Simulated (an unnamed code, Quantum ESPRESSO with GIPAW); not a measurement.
# 7Li assignment in Li3GaF6

The values are calculated: DFT, PBEsol, plane-wave PAW (pslibrary 1.0.0 recipes), scalar-relativistic, GIPAW shieldings (Quantum ESPRESSO with GIPAW, a patched development version). Reference lines, from the same functional and files: 7Li: δ = (87.45 − σ), zero at aqueous Li+, fitted to 8 measured values, from Li2CO3, Li2O, Li2S, Li2Si2O5, LiBr, LiCl, LiF and LiPF6, with a scatter of 0.96 ppm r.m.s., with σ taken with the shape term of a sphere (3.6 ppm here). Kinds of site that fitted badly were split off after the misses were seen, so the scatter is that of the points kept. Spans are on the shift scale.

```
Ga F Li
1.0
     0.00000    3.85134    3.85134
     3.85134    0.00000    3.85134
     3.85134    3.85134    0.00000
Ga F Li
1 6 3
Cartesian
  0.0000 0.0000 0.0000
  1.8911 3.8513 3.8513
  3.8513 5.8116 3.8513
  3.8513 1.8911 3.8513
  3.8513 3.8513 5.8116
  5.8116 3.8513 3.8513
  3.8513 3.8513 1.8911
  3.8513 3.8513 3.8513
  5.7770 5.7770 5.7770
  1.9257 1.9257 1.9257
```

The cell is a computed entry of the Materials Project; it need not be the form that is stable at ambient conditions. The coordinates shown are those after relaxation (atoms relaxed).

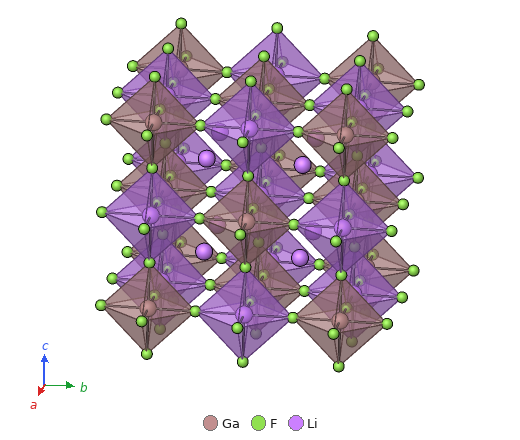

The structure (gallium pink, fluorine green, lithium purple). Some periodic images of atoms are drawn too.

The Li sites:

```csv
site,atom no.,atoms in cell,site symmetry,surroundings,bonds (Å)
Li(1),8,1,m-3m,LiF6,1.960
Li(2),9,2,-43m,LiF12,2.724
```

The lines to be assigned:

```csv
line,δ_iso (ppm),relative area,span (ppm),skew
A,1.75,1,0.00,-
B,-1.44,2,0.00,-
```

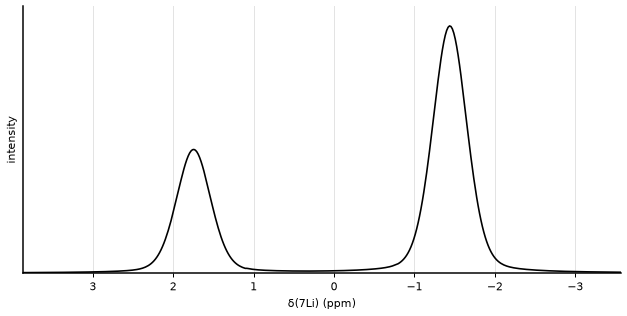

Simulated spectrum: 7Li fast MAS, 23.5 T (388.9 MHz), lines broadened by 0.5 ppm; rigid lattice, with dipolar and J couplings and satellite transitions left out. Most prominent maxima (ppm: height): 1.74: 0.50, -1.44: 1.00.

Assign each line to a crystallographic site.

The calculated assignment is A is Li(1) (LiF6); B is Li(2) (LiF12). The areas settle A and B, whose multiplicities are unique. Shielding rises with the number of neighbours over these sites, the usual order.

Measured cost of this study's runs, whether or not they are used above (PBEsol, Li3GaF6, 10 atoms, k-mesh 3×3×3, cutoff 70 Ry), all on 4 MPI ranks of Arm Neoverse V1, shared host:

| program | run | wall time |
| --- | --- | --- |
| Quantum ESPRESSO's pw.x | SCF | 20 s |
| Quantum ESPRESSO's gipaw.x | NMR shieldings | 4.5 min |

Each time is that of one step. Some steps read the files of earlier runs, which need not all be listed here.

[Banner, clock, file and message-heading lines were taken out of the pw.x and gipaw.x logs.]

[Logs are printed without paths, hosts, clocks, repeated set-up lines and the standing remarks that a program may print on its own settings, such as how far it seeks lower states.]

[Hosts, paths, dates, database ids (printed as entryN), source tags and the programs' standing remarks are cut or masked in the printed files.]

[This study's Quantum ESPRESSO runs used a patched development version (8.0dev).]
